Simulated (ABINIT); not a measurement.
TiO2 (Rutile), treated twice.

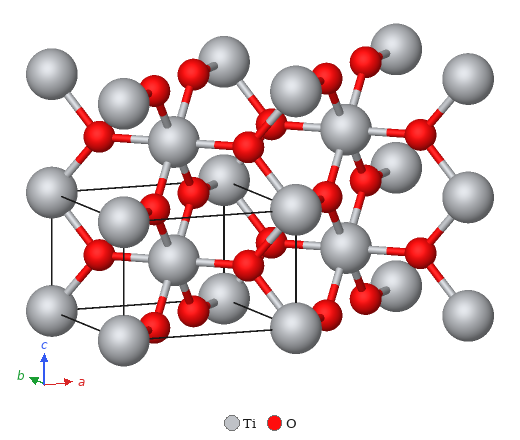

The structure (titanium light grey, oxygen red). 2×1×2 cells are drawn. Some periodic images of atoms are drawn too.

It takes space group P4_2/mnm (No. 136, tetragonal). The conventional cell has a = 4.592 Å, b = 4.592 Å, c = 2.957 Å, α = 90.00°, β = 90.00°, γ = 90.00°. Nearest to Ti lie 6 O at 1.95 to 1.98 Å. O has 3 Ti at 1.95 to 1.98 Å nearest. Farther neighbours and most contacts between anions are not listed.

```xyz
6
Lattice="4.5922 0.0000 0.0000 0.0000 4.5922 0.0000 0.0000 0.0000 2.9574" Properties=species:S:1:pos:R:3 pbc="T T T"
Ti    0.0000    0.0000    0.0000
Ti    2.2961    2.2961    1.4787
O     1.4004    1.4004    0.0000
O     0.8957    3.6965    1.4787
O     3.1918    3.1918    0.0000
O     3.6965    0.8957    1.4787
```

The cell and positions come from the Crystallography Open Database and are kept as given unless a step says otherwise.

The first (ABINIT, G0W0 on LDA, norm-conserving files, 2×2×4 mesh, 157 bands, screening to 130.6 eV, Godby-Needs plasmon pole) moved the gap on the mesh from 1.84 eV to 3.29 eV.

What gap does the second give (ABINIT, G0W0 on LDA, norm-conserving files, 2×2×4 mesh, 157 bands, screening to 130.6 eV, contour deformation)?

3.30 eV, that is +0.01 eV from the first. These two treatments agree here; that need not hold for other pole counts or grids.

The 2×2×4 mesh is coarse for this cell, which bears on the long-range parts of exchange and screening.

Measured cost of this study's runs, whether or not they are used above (ABINIT, LDA, TiO2, 6 atoms, cutoff 38 Ha), all on 4 MPI ranks of Arm Neoverse V2, shared host:

| run | k-mesh | bands | screening cutoff | frequencies | wall time |
| --- | --- | --- | --- | --- | --- |
| SCF | 4×4×8 | – | – | – | 50 s |
| states at fixed density | 2×2×4 | 165 | – | – | 2.7 min |
| screening | 2×2×4 | 157 | 4.8 Ha | plasmon pole | 53 s |
| G0W0 self-energy | 2×2×4 | 157 | 4.8 Ha | plasmon pole | 2.2 min |
| screening | 2×2×4 | 157 | 4.8 Ha | – | 2.3 min |
| G0W0 self-energy | 2×2×4 | 157 | 4.8 Ha | contour deformation | 77 s |

Each time is that of one step. Some steps read the files of earlier runs, which need not all be listed here.

[Paths, hosts, dates, memory and timing lines, banners, echoed tables and standing remarks are left out of the program output.]

[Logs are printed without paths, hosts, clocks, repeated set-up lines and the standing remarks that a program may print on its own settings, such as how far it seeks lower states.]

[Runs of the session that timed out or met a known fault of the program may be left out.]

[Hosts, paths, dates, database ids (printed as entryN), source tags and the programs' standing remarks are cut or masked in the printed files.]

[G0W0 gaps are taken among the corrected bands and points alone; a level outside them can change the order at an edge.]

[Where the unnamed code stands beside ABINIT at settings called matched, ABINIT's density can come from a denser mesh and the files from another edition; pairs whose starting gaps differed by over 0.03 eV were left out, so agreement reads better than it is.]
